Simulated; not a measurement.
```yaml
crystal:
  lattice:
    - [0.00000, 4.36402, 0.00000]
    - [-2.43138, 0.00000, 0.00000]
    - [0.00000, -1.45467, 10.36701]
  atoms:
    - { symbol: C, position: [0.52483, 0.50000, 0.07448] }
    - { symbol: C, position: [0.02483, 0.00000, 0.07448] }
    - { symbol: C, position: [0.47517, 0.50000, 0.92552] }
    - { symbol: C, position: [0.97517, 0.00000, 0.92552] }
    - { symbol: C, position: [0.60868, 0.50000, 0.32604] }
    - { symbol: C, position: [0.10868, 0.00000, 0.32604] }
    - { symbol: C, position: [0.39132, 0.50000, 0.67396] }
    - { symbol: C, position: [0.89132, 0.00000, 0.67396] }
    - { symbol: C, position: [0.65837, 0.50000, 0.47510] }
    - { symbol: C, position: [0.15837, 0.00000, 0.47510] }
    - { symbol: C, position: [0.34163, 0.50000, 0.52490] }
    - { symbol: C, position: [0.84163, 0.00000, 0.52490] }
    - { symbol: C, position: [0.87486, 0.50000, 0.12458] }
    - { symbol: C, position: [0.37486, 0.00000, 0.12458] }
    - { symbol: C, position: [0.12514, 0.50000, 0.87542] }
    - { symbol: C, position: [0.62514, 0.00000, 0.87542] }
    - { symbol: C, position: [0.92532, 0.50000, 0.27596] }
    - { symbol: C, position: [0.42532, 0.00000, 0.27596] }
    - { symbol: C, position: [0.07468, 0.50000, 0.72404] }
    - { symbol: C, position: [0.57468, 0.00000, 0.72404] }
```

Space group C2/m; a point of a scan over the structure, not its minimum; changed on purpose from its base cell (normal strain along x -0.0350, normal strain along y +0.0000); computed pressure about 17 GPa in this cell; PAW files of the earlier set (soft_1).

These are results of an electronic-structure code, DFT PBE, scalar-relativistic, plane waves, PAW, not measurements.

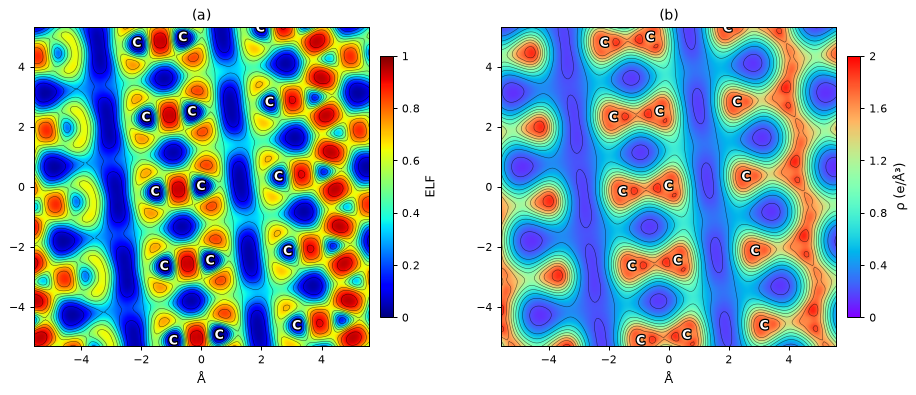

C. (a) electron localisation function; (b) valence charge density (pseudo) on the (110) plane of the conventional cell.

The density is the valence pseudo-density of a PAW calculation; it isn't the true density close to the nuclei.

Q: Describe what can be read from this map.

A: Atoms in the plane: C.
Atoms just off the plane (C, 0.3 Å away) can leave unmarked features too.
C–C (1.54 Å): the density is about 1.6 e/Å³ at the midpoint; the ELF peaks at about 0.95 between the atoms, as expected for localised, covalent bonding.
Between the atoms the lowest density in this plane is 0.13 e/Å³.

The PBE single point behind this (10 atoms in its input) took 78 s on 2 threads of Arm Neoverse N1, with a peak memory of 0.92 GiB. Command: `dft run input.yaml --threads 2 --pin off --max-ram 4096MiB --backend cpu --events-out ev --progress --plain --runs-dir out`. The host was shared, and the program was a development build.
